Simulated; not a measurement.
# PH4 (doublet): one geometry, many settings at distance P1–H3 = 2.559 Å

What do other methods and options give for PH4 (doublet) at this geometry, and how long do they take?

The runs use an electronic-structure code, Gaussian basis; the settings change from run to run.

21 further runs of the same task are left out: 17 that didn't finish, 4 set aside as unsound or not needed.

### Step 1. The geometry

The geometry derives from a PBE0/def2-TZVP stationary point (not a proven minimum). One bond is set to the value named and the two fragments are kept rigid.

5 atoms, charge 0, spin multiplicity 2.

Atoms are counted from 1 here; the program's logs count them from 0.

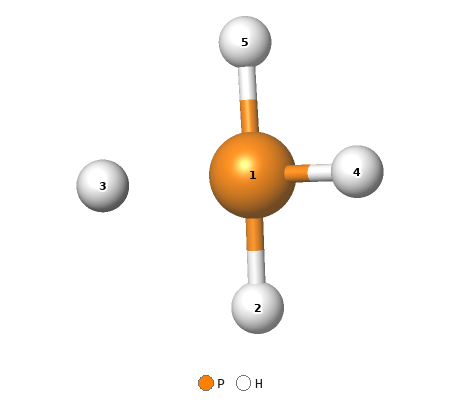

The structure; phosphorus orange, hydrogen white; atoms are numbered from 1 in the order of the file.

### Step 2. MP2 on ROHF/6-31G

in.yaml

```yaml
crystal:
  periodic: [false, false, false]
  atoms:
    - {symbol: P, position_ang: [0.066945, -0.025308, 0.000000]}
    - {symbol: H, position_ang: [0.182895, -0.025308, -1.514668]}
    - {symbol: H, position_ang: [-1.581682, 1.931861, 0.000000]}
    - {symbol: H, position_ang: [-0.841312, -1.103546, 0.000000]}
    - {symbol: H, position_ang: [0.182895, -0.025308, 1.514668]}
basis:
  gaussian: {orbitals: 6-31G}
magnetization: {spin_polarized: false, initial_magnetization: 1}
correlation: {method: mp2, electrons: all}
output: {forces: true}
```

Launch:

```
$ dft run in.yaml --threads 1 --pin off --events-out ev --progress --plain --max-ram 2393MiB
```

The program printed:

```text
Functional definition: HF
  name "HF"
  cite "Fock, Z. Phys. 61, 126 (1930) doi:10.1007/BF01340294"
  parent pbe
  exchange = exact_x
  correlation = 0
268 factors; integrals over basis functions are off by at most 2.5e-4 eV
mean field evaluation 1: about -9325.8726 eV, gradient 1.0e1 eV
mean field evaluation 2: about -9325.8745 eV, gradient 1.0e1 eV
mean field evaluation 4: about -9327.1481 eV, gradient 2.6e0 eV
mean field evaluation 8: about -9327.4917 eV, gradient 2.0e-1 eV
mean field evaluation 16: about -9320.7040 eV, gradient 1.5e1 eV
mean field evaluation 32: about -9326.3365 eV, gradient 9.2e-1 eV
mean field -9327.49335292 eV, -342.7790583177 hartree, gradient 2.8e-6 eV, S^2 0.750000; 2 other end points of the search recorded, 0 dependent functions left out
mean field evaluation 64: about -9327.5518 eV, gradient 1.3e0 eV
mean field evaluation 96: about -9327.3580 eV, gradient 1.4e0 eV
unrestricted determinant -9327.68788256 eV, -342.7862071502 hartree, S^2 1.6250
reference -9327.49335292 eV, -342.7790583177 hartree; 10, 9 occupied and 11, 12 virtual orbitals, 268 factors
second order -2.01313132 eV of doubles, -0.01824999 eV of singles
the calculation of the forces begins
Total energy: -9329.52473424 eV, -342.8537102043 hartree
Atom 0 at     0.066945    -0.025308     0.000000 Å, force    -2.419489    -1.195482    -0.000000 eV/Å
Atom 1 at     0.182895    -0.025308    -1.514668 Å, force     1.469650     0.623727     1.914413 eV/Å
Atom 2 at    -1.581682     1.931861     0.000000 Å, force    -0.174805     0.218772     0.000000 eV/Å
Atom 3 at    -0.841312    -1.103546     0.000000 Å, force    -0.345005    -0.270745    -0.000000 eV/Å
Atom 4 at     0.182895    -0.025308     1.514668 Å, force     1.469650     0.623727    -1.914413 eV/Å
Dipole moment:     0.186245    -0.135942    -0.000000 e Å
```

It took 0.36 s on 1 thread of Intel Xeon Platinum 8488C, shared host.

### Step 3. FCI/STO-3G

Edit in.yaml of step 2 so:

```diff
@@ -9,5 +9,6 @@
 basis:
-  gaussian: {orbitals: 6-31G}
+  gaussian: {orbitals: STO-3G}
 magnetization: {spin_polarized: false, initial_magnetization: 1}
-correlation: {method: mp2, electrons: all}
+correlation: {method: fci, electrons: outside_noble_gas}
+accuracy: high
 output: {forces: true}
```

Same command.

The program printed, cut to the lines that bear on the results:

```text
Functional definition: HF
  name "HF"
  cite "Fock, Z. Phys. 61, 126 (1930) doi:10.1007/BF01340294"
  parent pbe
[...]
200 factors; integrals over basis functions are off by at most 8.1e-9 eV
[...]
mean field -9222.27522778 eV, -338.9123635383 hartree, gradient 8.6e-9 eV, S^2 0.750000; 2 other end points of the search recorded, 0 dependent functions left out
unrestricted determinant -9222.53834508 eV, -338.9220329206 hartree, S^2 1.3891
5 core orbitals not correlated: weight in the atoms' cores, before any rotation towards them, 1.000 or more for the frozen orbitals, at most 0.000 for the correlated occupied ones
reference -9222.27522778 eV, -338.9123635383 hartree; 5, 4 occupied and 3, 4 virtual orbitals, 200 factors
state -9224.62840204 eV, -338.9988410972 hartree
[...]
Total energy: -9224.62840204 eV, -338.9988410972 hartree
Atom 0 at     0.066945    -0.025308     0.000000 Å, force     0.126045     0.737813     0.000000 eV/Å
Atom 1 at     0.182895    -0.025308    -1.514668 Å, force    -0.515966     0.180892    -0.937421 eV/Å
Atom 2 at    -1.581682     1.931861     0.000000 Å, force     0.938871    -1.124343     0.000000 eV/Å
Atom 3 at    -0.841312    -1.103546     0.000000 Å, force    -0.032985     0.024745     0.000000 eV/Å
Atom 4 at     0.182895    -0.025308     1.514668 Å, force    -0.515966     0.180892     0.937421 eV/Å
Dipole moment:    -0.045655    -0.044337    -0.000000 e Å
```

Wall time 0.3 s (1 thread of Intel Xeon Platinum 8488C, shared host).

From the report: 1,980 determinants, symmetry A'.

### Step 4. CCSD on UHF/6-31G*

Edit in.yaml of step 3 so:

```diff
@@ -9,6 +9,5 @@
 basis:
-  gaussian: {orbitals: STO-3G}
-magnetization: {spin_polarized: false, initial_magnetization: 1}
-correlation: {method: fci, electrons: outside_noble_gas}
-accuracy: high
+  gaussian: {orbitals: "6-31G*"}
+magnetization: {spin_polarized: true, initial_magnetization: 1}
+correlation: {method: ccsd, electrons: valence}
 output: {forces: true}
```

Launched as before.

The program printed, cut to the lines that bear on the results:

```text
Functional definition: HF
  name "HF"
  cite "Fock, Z. Phys. 61, 126 (1930) doi:10.1007/BF01340294"
  parent pbe
[...]
293 factors; integrals over basis functions are off by at most 9.6e-4 eV
[...]
mean field -9329.15829670 eV, -342.8402438730 hartree, gradient 9.8e-6 eV, S^2 1.619541; 13 other end points of the search recorded, 0 dependent functions left out
determinant -9329.15829670 eV, -342.8402438730 hartree, with singles and doubles -9332.46210101 eV, -342.9616564421 hartree
determinant -9328.74150894 eV, -342.8249272053 hartree, with singles and doubles -9332.44639261 eV, -342.9610791691 hartree
determinant -9328.68685538 eV, -342.8229187242 hartree, with singles and doubles -9332.14124244 eV, -342.9498651070 hartree
determinant -9328.65664882 eV, -342.8218086535 hartree, with singles and doubles -9332.26852824 eV, -342.9545427740 hartree
[...]
reference -9329.15829670 eV, -342.8402438730 hartree; 5, 4 occupied and 17, 18 virtual orbitals, 293 factors
second order -2.44703720 eV of doubles, -0.00000000 eV of singles
cycle   1  -3.36934558 eV  change   -2.2e-6 eV  update   4.7e-6
[...]
cycle   4  -3.36935552 eV  change   -3.2e-6 eV  update   1.8e-6
[...]
Total energy: -9332.52765222 eV, -342.9640654045 hartree
Atom 0 at     0.066945    -0.025308     0.000000 Å, force    -0.220349     0.819023     0.000000 eV/Å
Atom 1 at     0.182895    -0.025308    -1.514668 Å, force    -0.267091     0.193207    -0.281698 eV/Å
Atom 2 at    -1.581682     1.931861     0.000000 Å, force     0.915771    -1.116356     0.000000 eV/Å
Atom 3 at    -0.841312    -1.103546     0.000000 Å, force    -0.161239    -0.089079     0.000000 eV/Å
Atom 4 at     0.182895    -0.025308     1.514668 Å, force    -0.267091     0.193207     0.281698 eV/Å
Dipole moment:    -0.050635    -0.123376     0.000000 e Å
```

Wall time 1.9 s (1 thread of Intel Xeon Platinum 8488C, shared host).

From the report: ⟨S²⟩ of the determinant 1.620 (pure doublet: 0.75); correlation -3.3694 eV; T1 0.053; largest double amplitude 0.22. The determinant is far from a pure spin state, so its energy mixes those of several spin states (harmless only where they are near-degenerate, as at dissociation).

### Step 5. MP2 on UHF/6-31G

Edit in.yaml of step 4 so:

```diff
@@ -9,5 +9,5 @@
 basis:
-  gaussian: {orbitals: "6-31G*"}
+  gaussian: {orbitals: 6-31G}
 magnetization: {spin_polarized: true, initial_magnetization: 1}
-correlation: {method: ccsd, electrons: valence}
+correlation: {method: mp2, electrons: valence}
 output: {forces: true}
```

The command is unchanged.

The program printed, cut to the lines that bear on the results:

```text
Functional definition: HF
  name "HF"
  cite "Fock, Z. Phys. 61, 126 (1930) doi:10.1007/BF01340294"
  parent pbe
[...]
268 factors; integrals over basis functions are off by at most 2.5e-4 eV
[...]
mean field -9327.68788256 eV, -342.7862071502 hartree, gradient 1.8e-6 eV, S^2 1.625016; 7 other end points of the search recorded, 0 dependent functions left out
5 core orbitals not correlated: weight in the atoms' cores, before any rotation towards them, 1.000 or more for the frozen orbitals, at most 0.000 for the correlated occupied ones
reference -9327.68788256 eV, -342.7862071502 hartree; 5, 4 occupied and 11, 12 virtual orbitals, 268 factors
second order -1.45761335 eV of doubles, -0.00000000 eV of singles
[...]
Total energy: -9329.14549592 eV, -342.8397734530 hartree
Atom 0 at     0.066945    -0.025308     0.000000 Å, force     0.370826     0.682024     0.000000 eV/Å
Atom 1 at     0.182895    -0.025308    -1.514668 Å, force    -0.142164     0.170197    -1.150421 eV/Å
Atom 2 at    -1.581682     1.931861     0.000000 Å, force     0.417602    -0.530502     0.000000 eV/Å
Atom 3 at    -0.841312    -1.103546     0.000000 Å, force    -0.504099    -0.491916     0.000000 eV/Å
Atom 4 at     0.182895    -0.025308     1.514668 Å, force    -0.142164     0.170197     1.150421 eV/Å
Dipole moment:    -0.112130    -0.120323    -0.000000 e Å
```

Run time: 0.48 s. Hardware: 1 thread of Intel Xeon Platinum 8488C, shared host.

From the report: ⟨S²⟩ of the determinant 1.625 (pure doublet: 0.75). The determinant is far from a pure spin state, so its energy mixes those of several spin states (harmless only where they are near-degenerate, as at dissociation).

### Step 6. CCSD(T)/6-31G

Edit in.yaml of step 5 so:

```diff
@@ -11,3 +11,3 @@
 magnetization: {spin_polarized: true, initial_magnetization: 1}
-correlation: {method: mp2, electrons: valence}
-output: {forces: true}
+hamiltonian: {xc: {name: B3LYP}}
+correlation: {method: ccsd_t, electrons: all}
```

Launched as before.

The program printed, cut to the lines that bear on the results:

```text
Functional definition: B3LYP
  name "B3LYP"
  cite "Stephens, Devlin, Chabalowski & Frisch, J. Phys. Chem. 98, 11623 (1994) doi:10.1021/j100096a001"
  cite "Becke, Phys. Rev. A 38, 3098 (1988) doi:10.1103/PhysRevA.38.3098"
  cite "Lee, Yang & Parr, Phys. Rev. B 37, 785 (1988) doi:10.1103/PhysRevB.37.785"
  cite "Vosko, Wilk & Nusair, Can. J. Phys. 58, 1200 (1980) doi:10.1139/p80-159"
[...]
268 factors; integrals over basis functions are off by at most 2.5e-4 eV
[...]
mean field -9347.45721455 eV, -343.5127167005 hartree, gradient 1.3e-6 eV, S^2 0.870247; 3 other end points of the search recorded, 0 dependent functions left out
reference -9327.19487356 eV, -342.7680894035 hartree; 10, 9 occupied and 11, 12 virtual orbitals, 268 factors
second order -2.12022937 eV of doubles, -0.23072069 eV of singles
cycle   1  -2.78611587 eV  change   -4.4e-1 eV  update   6.4e-2
[...]
cycle  19  -3.06616690 eV  change   -1.2e-5 eV  update   7.1e-6
perturbative correction -0.05213828 eV, -0.0019160466 hartree
Total energy: -9330.31317874 eV, -342.8826850053 hartree
```

Wall time 1 s (1 thread of Intel Xeon Platinum 8488C, shared host).

From the report: ⟨S²⟩ of the determinant 0.870 (pure doublet: 0.75); correlation -3.1183 eV; T1 0.024; largest double amplitude 0.12. The orbitals are Kohn-Sham ones, so correlation energy and T1 don't compare with those on Hartree-Fock orbitals.

### Step 7. CCSDT(Q)/B on UHF/def2-SVP

Edit in.yaml of step 6 so:

```diff
@@ -9,5 +9,5 @@
 basis:
-  gaussian: {orbitals: 6-31G}
+  gaussian: {orbitals: def2-SVP}
 magnetization: {spin_polarized: true, initial_magnetization: 1}
-hamiltonian: {xc: {name: B3LYP}}
-correlation: {method: ccsd_t, electrons: all}
+correlation: {method: ccsdt_q_b, electrons: outside_noble_gas}
+output: {forces: true}
```

The command is unchanged.

The program printed, cut to the lines that bear on the results:

```text
Functional definition: HF
  name "HF"
  cite "Fock, Z. Phys. 61, 126 (1930) doi:10.1007/BF01340294"
  parent pbe
[...]
644 factors; integrals over basis functions are off by at most 1.9e-7 eV
[...]
mean field -9326.96764320 eV, -342.7597388420 hartree, gradient 8.6e-6 eV, S^2 1.619404; 13 other end points of the search recorded, 0 dependent functions left out
determinant -9326.96764320 eV, -342.7597388420 hartree, with singles and doubles -9331.07469887 eV, -342.9106703540 hartree
determinant -9326.58851023 eV, -342.7458059622 hartree, with singles and doubles -9331.05010564 eV, -342.9097665692 hartree
determinant -9326.49419314 eV, -342.7423398730 hartree, with singles and doubles -9330.76376456 eV, -342.8992437287 hartree
determinant -9326.46918674 eV, -342.7414209047 hartree, with singles and doubles -9330.79931351 eV, -342.9005501286 hartree
[...]
reference -9326.96764320 eV, -342.7597388420 hartree; 5, 4 occupied and 28, 29 virtual orbitals, 644 factors
second order -3.18741321 eV of doubles, -0.00000000 eV of singles
cycle   1  -3.75067437 eV  change   -5.6e-1 eV  update   6.5e-2
[...]
cycle  36  -4.46153170 eV  change    1.1e-6 eV  update   9.1e-7
perturbative correction -0.01576639 eV, -0.0005794041 hartree
[...]
Total energy: -9331.44494129 eV, -342.9242765119 hartree
Atom 0 at     0.066945    -0.025308     0.000000 Å, force    -0.398763     0.187419     0.000000 eV/Å
Atom 1 at     0.182895    -0.025308    -1.514668 Å, force    -0.248471     0.498218     0.276159 eV/Å
Atom 2 at    -1.581682     1.931861     0.000000 Å, force     0.983984    -1.121368    -0.000000 eV/Å
Atom 3 at    -0.841312    -1.103546     0.000000 Å, force    -0.088279    -0.062487     0.000000 eV/Å
Atom 4 at     0.182895    -0.025308     1.514668 Å, force    -0.248471     0.498218    -0.276159 eV/Å
Dipole moment:     0.018662    -0.128467     0.000000 e Å
```

It took 1.7 min on 1 thread of Intel Xeon Platinum 8488C, shared host; peak memory 1.1 GiB.

From the report: ⟨S²⟩ of the determinant 1.619 (pure doublet: 0.75); correlation -4.4773 eV; T1 0.098; largest double amplitude 0.34. The determinant is far from a pure spin state, so its energy mixes those of several spin states (harmless only where they are near-degenerate, as at dissociation).

### Step 8. All runs side by side

Where basis and cores are those of an earlier FCI/6-31G run (-9330.2775 eV), and the state is the same kind, the miss against it is given.

| level | correlated | functions | energy (eV) | from FCI (meV) | time |
| --- | --- | --- | --- | --- | --- |
| MP2 on ROHF/6-31G | all | 21 | -9329.5247 |  | 0.36 s |
| FCI/STO-3G | outside noble gas | 13 | -9224.6284 |  | 0.3 s |
| CCSD on UHF/6-31G* | valence | 27 | -9332.5277 |  | 1.9 s |
| MP2 on UHF/6-31G | valence | 21 | -9329.1455 | 1132.1 | 0.48 s |
| CCSD(T)/6-31G (on B3LYP orbitals) | all | 21 | -9330.3132 |  | 1 s |
| CCSDT(Q)/B on UHF/def2-SVP | outside noble gas | 38 | -9331.4449 |  | 1.7 min |

### Step 9. Summary of results

| quantity | value |
| --- | --- |
| runs | 6 |
| quickest | FCI/STO-3G, 0.3 s |
| slowest | CCSDT(Q)/B on UHF/def2-SVP, 1.7 min |

**Reading.** Total energies in different bases, with other cores or another treatment of relativity can't be set against each other. CCSDT(Q)/B on UHF/def2-SVP took 340 times as long as FCI/STO-3G; the jobs differ in more than the method.
